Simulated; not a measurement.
**The hydrogen on a lattice site H_F in NaAsF6 (R-3) at charge +1**

Aim: the structure, spin and electronic states of H_F in NaAsF6 (R-3) with charge +1. The model is a cell of 64 host atoms with 1 F taken out and 1 H put in.

Main program and level: unnamed code; plane-wave PAW DFT, PBEsol; relaxation and single points of a defect supercell at fixed charge in a uniform background.

**1. The structure**

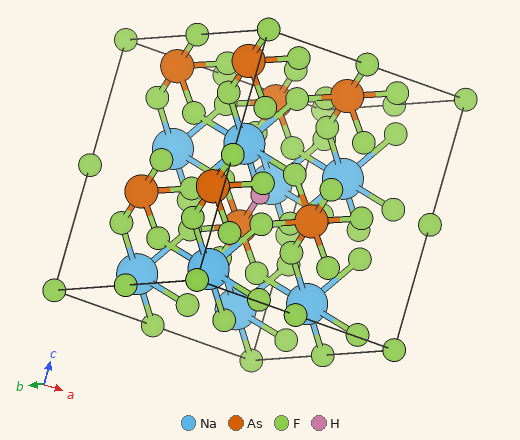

The starting structure, seen from a free direction (sodium blue, arsenic orange, fluorine green, hydrogen pink). Bonds to atoms that aren't drawn are left out. Some periodic images of atoms are drawn too.

The cell holds 64 atoms: 8 Na, 8 As, 47 F and 1 H. Cell: a = 11.316 Å, b = 11.316 Å, c = 11.316 Å, α = 56.8°, β = 56.8°, γ = 56.8°. It derives from NaAsF6 (space group R-3). Nearest the centre at fractional (0.448, 0.341, 0.605): H12 at 0.00 Å, As58 at 1.75 Å, Na9 at 2.32 Å, F21 at 2.47 Å, F35 at 2.47 Å, F30 at 2.48 Å, F48 at 2.48 Å, F47 at 3.26 Å. The cell carries charge +1.

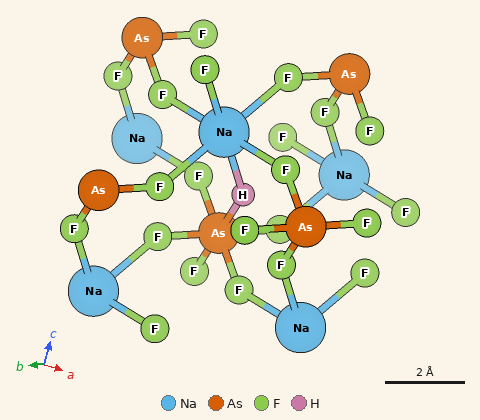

The atoms within 5 Å of the centre.

Coordinates:

```xyz
64
Lattice="5.3804 3.1064 9.4577 -5.3804 3.1064 9.4577 0.0000 -6.2128 9.4577" Properties=species:S:1:pos:R:3 pbc="T T T"
Na    0.0000    0.0000    7.0933
As    0.0000    0.0000    0.0000
F    -1.8469   -0.3999    8.4471
F     0.5771    1.7994    8.4471
F     1.2698   -1.3995    8.4471
F     1.8469    0.3999    5.7396
F    -0.5771   -1.7994    5.7396
F    -1.2698    1.3995    5.7396
Na    0.0000   -3.1064   11.8222
As    0.0000   -3.1064    4.7289
F    -1.8469   -3.5063   13.1759
H     0.5771   -1.3070   13.1759
F     1.2698   -4.5059   13.1759
F     1.8469   -2.7065   10.4684
F    -0.5771   -4.9058   10.4684
F    -1.2698   -1.7069   10.4684
Na   -2.6902    1.5532   11.8222
As   -2.6902    1.5532    4.7289
F    -4.5371    1.1533   13.1759
F    -2.1131    3.3526   13.1759
F    -1.4205    0.1537   13.1759
F    -0.8433    1.9531   10.4684
F    -3.2674   -0.2462   10.4684
F    -3.9600    2.9527   10.4684
Na   -2.6902   -1.5532   16.5510
As   -2.6902   -1.5532    9.4577
F    -4.5371   -1.9531   17.9048
F    -2.1131    0.2462   17.9048
F    -1.4205   -2.9527   17.9048
F    -0.8433   -1.1533   15.1973
F    -3.2674   -3.3526   15.1973
F    -3.9600   -0.1537   15.1973
Na    2.6902    1.5532   11.8222
As    2.6902    1.5532    4.7289
F     0.8433    1.1533   13.1759
F     3.2674    3.3526   13.1759
F     3.9600    0.1537   13.1759
F     4.5371    1.9531   10.4684
F     2.1131   -0.2462   10.4684
F     1.4205    2.9527   10.4684
Na    2.6902   -1.5532   16.5510
As    2.6902   -1.5532    9.4577
F     0.8433   -1.9531   17.9048
F     3.2674    0.2462   17.9048
F     3.9600   -2.9527   17.9048
F     4.5371   -1.1533   15.1973
F     2.1131   -3.3526   15.1973
F     1.4205   -0.1537   15.1973
Na    0.0000    3.1064   16.5510
As    0.0000    3.1064    9.4577
F    -1.8469    2.7065   17.9048
F     0.5771    4.9058   17.9048
F     1.2698    1.7069   17.9048
F     1.8469    3.5063   15.1973
F    -0.5771    1.3070   15.1973
F    -1.2698    4.5059   15.1973
Na    0.0000    0.0000   21.2799
As    0.0000    0.0000   14.1866
F    -1.8469   -0.3999   22.6337
F     0.5771    1.7994   22.6337
F     1.2698   -1.3995   22.6337
F     1.8469    0.3999   19.9262
F    -0.5771   -1.7994   19.9262
F    -1.2698    1.3995   19.9262
```

Known beforehand: the electronic dielectric constant, 1.84, and the static one, (3.75, 3.75, 3.97), from a response run on this crystal (DFPT, PBEsol) at that run's own cell.

The cell's shortest repeat is 10.8 Å.

The run is spin-polarised, with the moment locked to 1 μB.

**2. Relaxation, PBEsol**

Each atom starts 0.05 Å or so off its site in a random direction. Forces are taken at one point at (¼, ¼, ¼). The cell holds 1 electron fewer than the neutral one, with a uniform background that keeps it neutral on the whole. The electron count is odd, so at least one spin is unpaired; this run locks the moment at 1 μB.

A first try with fixed occupations did not converge (80 cycles in all, 2.8 min). This run has a Fermi–Dirac width of 0.01 eV.

Input file qp1_M1.relax_smeared/input.yaml:

```yaml
crystal:
  lattice:
    - [2.69022028, 1.5531994, 4.72887129]
    - [-2.69022028, 1.5531994, 4.72887129]
    - [0.0, -3.10639881, 4.72887129]
  atoms:
    - { symbol: Na, position: [0.5, 0.5, 0.5] }
    - { symbol: As, position: [0.0, 0.0, 0.0] }
    - { symbol: F, position: [0.20925156, 0.895778, 0.68124526] }
    - { symbol: F, position: [0.895778, 0.68124526, 0.20925156] }
    - { symbol: F, position: [0.68124526, 0.20925156, 0.895778] }
    - { symbol: F, position: [0.79074844, 0.104222, 0.31875474] }
    - { symbol: F, position: [0.104222, 0.31875474, 0.79074844] }
    - { symbol: F, position: [0.31875474, 0.79074844, 0.104222] }
  supercell: [2, 2, 2]
  defects: [{ substitution: { at: 11, symbol: H } }]
total_charge: 1
basis:
  ecutwfc: 420
  xc_grid: 2
hamiltonian:
  xc: pbesol
kpoints:
  mp_grid: { grid: [1, 1, 1], shift: [0.25, 0.25, 0.25] }
magnetization:
  spin_polarized: true
  initial_magnetization: 1
  spin_locking: { lock_magnetization: hard }
scf:
  occupations: { method: fermi_dirac, width: 0.01 }
  max_iter: 80
output:
  forces: true
  charged_corrections: { epsilon: 1.84, static_epsilon: [3.75, 3.75, 3.97] }
relax:
  f_tol: 0.02
  max_steps: 80
  random_displacement: { amplitude: 0.05, seed: 2466 }
checkpoint:
  write: "../qp1_M1.relax_smeared.run"
  compress: false
  write_wavefunctions: true
  write_every: 100000
```

Command:

```sh
$ dft run input.yaml --threads 4 --pin off --max-ram 7536MiB --backend cpu --events-out ev --progress --plain --runs-dir out
```

Numbers of over 12 decimals in the logs are rounded to 6 here.

What it wrote:

```text
[... repeated set-up lines and file paths are left out, and long positions are rounded to six places ...]
Engine: dft, aarch64-unknown-linux-gnu
Pseudopotentials: kind: paw
Pseudopotential: Na, paw, valence charge 9, recommended cutoff 420 eV (normal), Na.paw
Pseudopotential: As, paw, valence charge 15, recommended cutoff 420 eV (normal), As.paw
Pseudopotential: F, paw, valence charge 7, recommended cutoff 420 eV (normal), F.paw
Pseudopotential: H, paw, valence charge 1, recommended cutoff 420 eV (normal), H.paw
Functional definition: PBEsol
  exchange = pbesol_x
  correlation = pbesol_c
Crystal: 64 atoms, lattice volume = 948.449 Å³
Basis set: ecut = 420 eV, 18487 PW (Γ), exchange–correlation on 160×160×160 points (8 copies of the dense FFT grid, shifted against one another)
Bands: 325, of which v1, the nominal top of the filled ones, is band 261 counted from 1 (260 counted from 0)
Symmetry: 1 space group operations
k-points: 1
Non-local potential: Na, projectors of the file, l = 0: 3, l = 1: 2, l = 2: 1
Non-local potential: As, projectors of the file, l = 0: 2, l = 1: 2, l = 2: 3, l = 3: 1
Non-local potential: F, projectors of the file, l = 0: 2, l = 1: 2, l = 2: 1
Non-local potential: H, projectors of the file, l = 0: 2, l = 1: 1
PAW form: soft (Blöchl's): semilocal exchange-correlation on the pseudo side does not see the compensation charge
PAW frozen core: Na, regenerated for the run's functional, and the local potential with it (the file was generated under x = pbe(κ = 0.804, μ = 0.219515), c = pbe(β = 0.066725))
PAW frozen core: As, regenerated for the run's functional, and the local potential with it (the file was generated under x = pbe(κ = 0.804, μ = 0.219515), c = pbe(β = 0.066725))
PAW frozen core: F, regenerated for the run's functional, and the local potential with it (the file was generated under x = pbe(κ = 0.804, μ = 0.219515), c = pbe(β = 0.066725))
PAW one-centre angular grid: Na, 110 points (default); XC on 64 Gauss nodes
PAW one-centre angular grid: As, 590 points (default); XC on 64 Gauss nodes
PAW one-centre angular grid: F, 110 points (default); XC on 64 Gauss nodes
PAW one-centre angular grid: H, 110 points (default); XC on 64 Gauss nodes
Initial density: superposition of atomic densities (chi_scale 0.1, normalization cell, long waves kept (reshape's long-wave potential 0.31 eV rms))
Starting moments: Σ|m| = 1 μB on 64 of 64 sites
Initial wavefunctions: pseudopotential atomic-orbital guess
Functional: x = pbesol(κ = 0.804, μ = 0.123457), c = pbesol(β = 0.046)
SCF iter   1: F=—  HF=-87995.708057 eV  |F-HF|=—  |Δ(HF+E_count)|=         —  Δρ=5.18e-2 (↑4.85e-2 ↓5.18e-2)  dr2=6.10e1  dr2_m=4.93e-1  M=1.000 μB ∫|m|=1.077 μB  β_m=0.30  ethr=3.10e-3  ⟨swp⟩=5.0  Hψ=2324  notcnv=0  defer=48
preconditioner: auto → Resta (q_TF=auto, 2.469 Å⁻¹)  ε∞=2.6  [insulator: Δε(μ)=0.035 eV  Ē_g=19.500 eV  σ=0.010 eV  W_gap=0.70  n_scr=246 (ndim 8)  ℏωp=24.7 eV  f_vac=0.244  D(μ)=27.36/eV (n_scr^D=174)  ε∞_Penn≈2.6]
spin=Collinear: Resta preconditioning applied to the charge; magnetization (m = ρ↑ − ρ↓) channel mixes plain (no charge-response kernel on spin).
SCF iter   2: F=—  HF=-87978.598531 eV  |F-HF|=—  |Δ(HF+E_count)|=    1.71e1  Δρ=3.37e-2 (↑3.08e-2 ↓3.37e-2)  dr2=2.75e1  dr2_m=2.77e-1  M=1.000 μB ∫|m|=1.090 μB  β_m=0.49  ethr=3.10e-3  ⟨swp⟩=3.0  Hψ=1288  notcnv=0  defer=112
SCF iter   3: F=—  HF=-87969.374390 eV  |F-HF|=—  |Δ(HF+E_count)|=    9.22e0  Δρ=3.73e-2 (↑1.52e-2 ↓3.73e-2)  dr2=2.15e1  dr2_m=1.67e0  M=1.000 μB ∫|m|=1.173 μB  β_m=0.43  ethr=3.10e-3  ⟨swp⟩=3.0  Hψ=1302  notcnv=0  defer=112
SCF iter   4: F=—  HF=-87966.275901 eV  |F-HF|=—  |Δ(HF+E_count)|=    3.10e0  Δρ=1.72e-2 (↑6.13e-3 ↓1.72e-2)  dr2=5.42e0  dr2_m=4.92e-1  M=1.000 μB ∫|m|=1.171 μB  β_m=0.46  ethr=3.10e-3  ⟨swp⟩=3.0  Hψ=1177  notcnv=0  defer=112
SCF iter   5: F=—  HF=-87965.056668 eV  |F-HF|=—  |Δ(HF+E_count)|=    1.22e0  Δρ=9.84e-3 (↑4.13e-3 ↓9.84e-3)  dr2=2.03e0  dr2_m=2.37e-1  M=1.000 μB ∫|m|=1.135 μB  β_m=0.73  ethr=1.04e-3  ⟨swp⟩=2.0  Hψ=808  notcnv=0  defer=112
SCF iter   6: F=—  HF=-87965.337451 eV  |F-HF|=—  |Δ(HF+E_count)|=   2.81e-1  Δρ=2.30e-2 (↑3.71e-3 ↓2.30e-2)  dr2=7.48e0  dr2_m=1.02e0  M=1.000 μB ∫|m|=1.242 μB  β_m=0.53  ethr=3.90e-4  ⟨swp⟩=3.0  Hψ=1125  notcnv=0  defer=112  recentre
SCF iter   7: F=—  HF=-87964.863857 eV  |F-HF|=—  |Δ(HF+E_count)|=   4.74e-1  Δρ=1.46e-2 (↑2.21e-3 ↓1.46e-2)  dr2=3.20e0  dr2_m=4.47e-1  M=1.000 μB ∫|m|=1.213 μB  β_m=0.54  ethr=3.90e-4  ⟨swp⟩=3.0  Hψ=1163  notcnv=0  defer=112
SCF iter   8: F=—  HF=-87964.730743 eV  |F-HF|=—  |Δ(HF+E_count)|=   1.33e-1  Δρ=1.47e-2 (↑2.07e-3 ↓1.47e-2)  dr2=3.48e0  dr2_m=4.59e-1  M=1.000 μB ∫|m|=1.194 μB  β_m=0.57  ethr=3.90e-4  ⟨swp⟩=2.0  Hψ=636  notcnv=0  defer=112
SCF iter   9: F=—  HF=-87964.674358 eV  |F-HF|=—  |Δ(HF+E_count)|=   5.64e-2  Δρ=5.64e-3 (↑2.06e-3 ↓5.64e-3)  dr2=5.01e-1  dr2_m=4.46e-2  M=1.000 μB ∫|m|=1.090 μB  β_m=0.48  ethr=3.90e-4  ⟨swp⟩=2.0  Hψ=805  notcnv=0  defer=112
SCF iter  10: F=—  HF=-87964.617121 eV  |F-HF|=—  |Δ(HF+E_count)|=   5.72e-2  Δρ=6.07e-3 (↑8.64e-4 ↓6.07e-3)  dr2=4.28e-1  dr2_m=7.51e-2  M=1.000 μB ∫|m|=1.092 μB  β_m=0.48  ethr=9.62e-5  ⟨swp⟩=2.0  Hψ=944  notcnv=0  defer=112
SCF iter  11: F=—  HF=-87964.635041 eV  |F-HF|=—  |Δ(HF+E_count)|=   1.79e-2  Δρ=8.96e-3 (↑9.19e-4 ↓8.96e-3)  dr2=1.16e0  dr2_m=1.59e-1  M=1.000 μB ∫|m|=1.108 μB  β_m=0.34  ethr=8.22e-5  ⟨swp⟩=2.0  Hψ=783  notcnv=0  defer=112  recentre
SCF iter  12: F=—  HF=-87964.636208 eV  |F-HF|=—  |Δ(HF+E_count)|=   1.17e-3  Δρ=5.71e-3 (↑4.98e-4 ↓5.71e-3)  dr2=6.80e-1  dr2_m=6.90e-2  M=1.000 μB ∫|m|=1.099 μB  β_m=0.32  ethr=8.22e-5  ⟨swp⟩=2.0  Hψ=634  notcnv=0  defer=112
SCF iter  13: F=—  HF=-87964.632578 eV  |F-HF|=—  |Δ(HF+E_count)|=   3.63e-3  Δρ=1.29e-2 (↑3.49e-4 ↓1.29e-2)  dr2=2.18e0  dr2_m=3.58e-1  M=1.000 μB ∫|m|=1.144 μB  β_m=0.19  ethr=8.22e-5  ⟨swp⟩=2.0  Hψ=578  notcnv=0  defer=112  recentre
SCF iter  14: F=—  HF=-87964.621984 eV  |F-HF|=—  |Δ(HF+E_count)|=   1.06e-2  Δρ=5.31e-3 (↑4.06e-4 ↓5.31e-3)  dr2=5.80e-1  dr2_m=6.06e-2  M=1.000 μB ∫|m|=1.094 μB  β_m=0.23  ethr=8.22e-5  ⟨swp⟩=2.0  Hψ=758  notcnv=0  defer=112
SCF iter  15: F=—  HF=-87964.607197 eV  |F-HF|=—  |Δ(HF+E_count)|=   1.48e-2  Δρ=6.23e-3 (↑3.51e-4 ↓6.23e-3)  dr2=4.04e-1  dr2_m=8.36e-2  M=1.000 μB ∫|m|=1.090 μB  β_m=0.31  ethr=8.22e-5  ⟨swp⟩=2.0  Hψ=546  notcnv=0  defer=112
SCF iter  16: F=—  HF=-87964.594874 eV  |F-HF|=—  |Δ(HF+E_count)|=   1.23e-2  Δρ=2.48e-3 (↑3.62e-4 ↓2.48e-3)  dr2=6.21e-2  dr2_m=1.46e-2  M=1.000 μB ∫|m|=1.073 μB  β_m=0.25  ethr=7.76e-5  ⟨swp⟩=2.0  Hψ=542  notcnv=0  defer=112
[...]
relax step  41: F+E_penalty+E_count = -87968.75561122 eV  Δ(F+E_penalty+E_count) = +2.486e-2 eV  max|allowed force component| = 3.650e-1 eV/Å  Δτ_max = 0.1500 Å  (7 SCF iters, dr2 threshold 3.78e-5 eV, rejected (line search))
relax step  42: F+E_penalty+E_count = -87968.78662506 eV  Δ(F+E_penalty+E_count) = -6.157e-3 eV  max|allowed force component| = 1.309e-1 eV/Å  Δτ_max = 0.0750 Å  (9 SCF iters, accepted)
relax step  43: F+E_penalty+E_count = -87968.79351633 eV  Δ(F+E_penalty+E_count) = -6.891e-3 eV  max|allowed force component| = 3.447e-2 eV/Å  Δτ_max = 0.0425 Å  (7 SCF iters, dr2 threshold 2.84e-6 eV, accepted)
relax step  44: F+E_penalty+E_count = -87968.79434183 eV  Δ(F+E_penalty+E_count) = -8.255e-4 eV  max|allowed force component| = 2.532e-2 eV/Å  Δτ_max = 0.0246 Å  (8 SCF iters, accepted)
relax step  45: F+E_penalty+E_count = -87968.79543998 eV  Δ(F+E_penalty+E_count) = -1.098e-3 eV  max|allowed force component| = 2.106e-2 eV/Å  Δτ_max = 0.0251 Å  (8 SCF iters, accepted)
SCF iter   1: F=—  HF=-87968.797009 eV  |F-HF|=—  |Δ(HF+E_count)|=         —  Δρ=1.11e-3 (↑9.69e-4 ↓1.11e-3)  dr2=8.44e-3  dr2_m=6.00e-4  M=1.000 μB ∫|m|=1.085 μB  β_m=0.30  ethr=1.41e-5  ⟨swp⟩=5.5  Hψ=1722  notcnv=0  defer=113
SCF iter   2: F=—  HF=-87968.796129 eV  |F-HF|=—  |Δ(HF+E_count)|=   8.81e-4  Δρ=7.63e-4 (↑6.66e-4 ↓7.63e-4)  dr2=3.95e-3  dr2_m=3.07e-4  M=1.000 μB ∫|m|=1.085 μB  β_m=0.62  ethr=1.62e-6  ⟨swp⟩=2.0  Hψ=750  notcnv=0  defer=113
SCF iter   3: F=—  HF=-87968.795652 eV  |F-HF|=—  |Δ(HF+E_count)|=   4.76e-4  Δρ=8.83e-5 (↑7.76e-5 ↓8.83e-5)  dr2=1.35e-4  dr2_m=3.23e-6  M=1.000 μB ∫|m|=1.085 μB  β_m=0.59  ethr=7.58e-7  ⟨swp⟩=2.0  Hψ=1037  notcnv=0  defer=113
SCF iter   4: F=—  HF=-87968.795642 eV  |F-HF|=—  |Δ(HF+E_count)|=   1.06e-5  Δρ=3.28e-5 (↑2.78e-5 ↓3.28e-5)  dr2=2.12e-5  dr2_m=4.84e-7  M=1.000 μB ∫|m|=1.085 μB  β_m=0.65  ethr=2.60e-8  ⟨swp⟩=3.0  Hψ=998  notcnv=0  defer=113
SCF iter   5: F=—  HF=-87968.795779 eV  |F-HF|=—  |Δ(HF+E_count)|=   1.37e-4  Δρ=1.04e-5 (↑1.04e-5 ↓1.04e-5)  dr2=3.23e-6  dr2_m=1.74e-8  M=1.000 μB ∫|m|=1.085 μB  β_m=0.65  ethr=4.06e-9  ⟨swp⟩=3.0  Hψ=975  notcnv=0  defer=113
SCF iter   6: F=—  HF=-87968.795779 eV  |F-HF|=—  |Δ(HF+E_count)|=   3.96e-8  Δρ=5.20e-6 (↑4.49e-6 ↓5.20e-6)  dr2=6.10e-7  dr2_m=6.28e-9  M=1.000 μB ∫|m|=1.085 μB  β_m=0.61  ethr=6.19e-10  ⟨swp⟩=3.0  Hψ=1073  notcnv=0  defer=113
SCF iter   7: F=-87968.795779 eV  HF=-87968.795779 eV  |F-HF|=3.86e-8  |Δ(HF+E_count)|=   1.51e-9  Δρ=1.83e-6 (↑1.68e-6 ↓1.83e-6)  dr2=8.64e-8  dr2_m=7.85e-10  M=1.000 μB ∫|m|=1.085 μB  ethr=1.92e-11  ⟨swp⟩=3.0  Hψ=2302  notcnv=0
SCF 46 converged in 7 iterations: F = -87968.795779 eV  dr2 = 8.64e-8
relax step  46: F+E_penalty+E_count = -87968.79577867 eV  Δ(F+E_penalty+E_count) = -3.387e-4 eV  max|allowed force component| = 1.043e-2 eV/Å  Δτ_max = 0.0176 Å  (7 SCF iters, accepted)
NSCF: frozen V_eff on 1 k-points
the band table was solved once a step of the walk had ended and its energy, with any forces and stress, was formed, with the checks that follow a solve (2422 applications of the Hamiltonian). They found nothing against the state; [...]
SCF converged after 7 iterations
Stability checked in part: among states of this total moment the steps that led to this state did not find it unstable. No probe was made; neither looks for a lower state of another moment (fixed_total_moment; see scf.lower_state_search)
Magnetization: 1.0000 μB (261.0000 up, 260.0000 down)
Absolute magnetization: 1.0650 μB (∫|ρ↑−ρ↓|, with the PAW one-centre terms)
Spin contamination: 0.0015 ħ² per cell (⟨S²⟩ above its minimum at these occupations)
Per-site moments (μB) at R_I (Å): [(4.917319193357478e-6, 0.943632), (3.712004473881073e-6, 0.720006), (2.8739438516013168e-5, 0.720474), [... 61 left out ...]
Free energy (F): -87968.795779 eV
Harris-Foulkes:  -87968.795779 eV  (|F-HF|=3.86e-8)
Internal energy: -87968.795779 eV  (E = F + TS)
E sigma→0 (E₀):  -87968.795779 eV
Fermi energy:    1.157999 (↑ 2.624959, ↓ 0.330123) eV
--- Per-component energies (eV) ---
  E_band       = -7502.087865
  E_kinetic    = 11476.899831
  E_local      = -67438.100209  (includes V_loc(G=0)·N_el)
  E_nonlocal   = -884.273361
  E_hartree    = 28390.720088
  E_xc         = -4600.252781
  E_vxc        = -5758.375969  (∫ρ·V_xc dr)
  E_paw        = -25548.810987  (= ΣΔE_a)
  E_vpaw       = -1679.770697  (= ΣTr[D̂ρ^β])
  E_aug_tail   = 0.094424  (compensation charges beyond the density's cutoff)
  E_ewald      = -29375.236568
  E_core_change = 10.163784  (= ΣΔE_core)
  E_smearing   = -0.000000  (= −TS)
  E_closure    = -0.000000  (closes the sum)
  E_deformation_potential = 9.308578  (in the stress; not in F)
  Σ components = -87968.795779   (vs F -87968.795779, Δ=0.00e0)
--- Forces (eV/Å), atoms counted from 1 ---
  atom   1  Na     0.00120663    -0.00015344    -0.00180140
  atom   2  As    -0.00052576     0.00110978    -0.00274301
  [... 6 atoms left out ...]
  atom   9  Na    -0.00045361     0.00030469     0.00041022
  [... 1 atom left out ...]
  atom  11  F      0.00021766    -0.00270902     0.00168444
  atom  12  H      0.00249497     0.00320096    -0.00236483
  atom  13  F      0.00735750    -0.00272174     0.00426632
  [... 7 atoms left out ...]
  atom  21  F      0.00176449     0.00005104     0.00125148
  [... 8 atoms left out ...]
  atom  30  F      0.00273442    -0.00215307     0.00148717
  [... 4 atoms left out ...]
  atom  35  F     -0.00063164     0.00068237    -0.00118165
  [... 11 atoms left out ...]
  atom  47  F      0.00201038     0.00139603     0.00540478
  atom  48  F      0.00117523    -0.00105748     0.00415190
  [... 9 atoms left out ...]
  atom  58  As    -0.00917088     0.00360048     0.00215750
  [... 6 atoms left out ...]
  max |Σ_I F_I| component: 2.03e-4 eV/Å
--- Charged-cell corrections in eV (Makov–Payne, q = +1.000 e, ε = [3.750, 3.750, 3.970]) ---
  F (periodic)     = -87968.795779  (uncorrected; the corrections below are reported, never added to it)
  E_corr1          = +0.553618  (monopole, q²α_M/2ε̄L, of the cell on which ε is isotropic)
  F Makov-Payne    = -87968.242161  (F + E_corr1; no measured alignment; for a localised charge, not one spread in a band: unchecked)
  no potential alignment in this run, which stands beside a crystal: run the host's input off dft write-host-input, and read the two finished runs by dft place-levels (neither reads a slab, a wire or a sheet, whose cell leaves a vacuum)
--- Band table (eV) ---
  k-point 0 ↑: bands = ["-47.7067", "-47.6926", "-47.6132", "-47.5770", [... 317 left out ...] "13.4627", "13.5330", "13.5782", "13.6083"]
  k-point 0 ↓: bands = ["-47.7065", "-47.6926", "-47.6127", "-47.5770", [... 317 left out ...] "13.4759", "13.5506", "13.5899", "13.6200"]
--- Relaxed structure (46 steps of the walk, 43 accepted, 0 SCFs on fresh bases) ---
  F+E_penalty+E_count = -87968.79577867 eV   max|allowed force component| = 1.043e-2 eV/Å
  atoms:
    - { symbol: Na, position: [0.240779, 0.263330, 0.249770] }
    - { symbol: As, position: [-0.005998, -0.012354, 0.013129] }
    [... 6 atoms left out ...]
    - { symbol: Na, position: [0.200983, 0.252340, 0.761385] }
    [... 1 atom left out ...]
    - { symbol: F, position: [0.098727, 0.451090, 0.838473] }
    - { symbol: H, position: [0.447813, 0.346499, 0.798848] }
    - { symbol: F, position: [0.336353, 0.127727, 0.921521] }
    [... 7 atoms left out ...]
    - { symbol: F, position: [0.357913, 0.565776, 0.458648] }
    [... 8 atoms left out ...]
    - { symbol: F, position: [0.402782, 0.448572, 0.732587] }
    [... 4 atoms left out ...]
    - { symbol: F, position: [0.638889, 0.447506, 0.307190] }
    [... 11 atoms left out ...]
    - { symbol: F, position: [0.538323, 0.191597, 0.874495] }
    - { symbol: F, position: [0.696600, 0.355582, 0.543565] }
    [... 9 atoms left out ...]
    - { symbol: As, position: [0.537553, 0.468176, 0.482162] }
    [... 6 atoms left out ...]
```

It took 23 min on 4 threads of Arm Neoverse V1, shared host; peak memory 3.6 GiB; 1.5 h of CPU time.

[end of part 1 of 2]

[Logs are printed without paths, hosts, clocks, repeated set-up lines and the standing remarks that a program may print on its own settings, such as how far it seeks lower states.]

[Hosts, paths, dates, database ids (printed as entryN), source tags and the programs' standing remarks are cut or masked in the printed files.]

[A defect's name tells the site on which it was built; relaxed atoms can leave that site.]

[For some hosts the program warned that the k-mesh of the response run may be too coarse for force constants and the static dielectric constant; such warnings are not shown here.]
